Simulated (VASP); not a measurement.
# Electronic density of states of SrTiO₃

SrTiO₃ in the tetragonal space group I4/mcm, with a = 5.565 Å and c = 7.900 Å. Computed with PBE in VASP (8 × 8 × 8 k-points). The cell was relaxed with PBE. Zero is the top of the valence band.

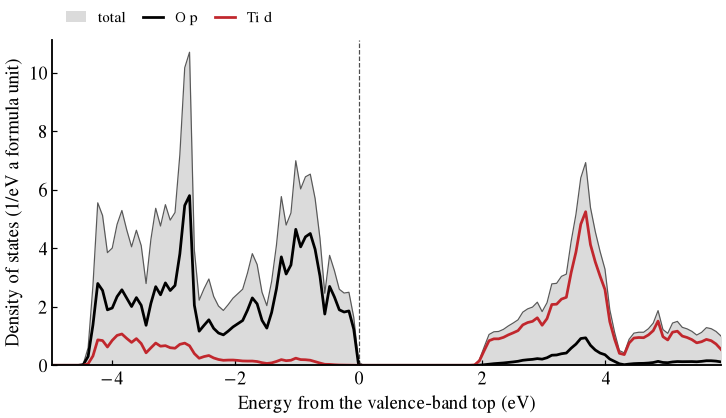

**How wide is the gap?** 1.88 eV.

**Which orbitals make up the uppermost eV of the valence band?** Mostly O p (about 70 %).

**And the first eV of empty states?** Mostly Ti d (about 75 %).

PBE as a rule gives too small a gap, so the measured one is probably larger. Shares are parts of the total, and like the curves by orbital they count only what lies inside spheres round the atoms. SrTiO₃ usually takes another structure.

The run (VASP, SCF and DOS, PBE, SrTiO3, 10 atoms, k-mesh 8×8×8, cutoff 520 eV) took 54 s on 8 MPI ranks of Intel Xeon 6975P-C (Granite Rapids), shared host.
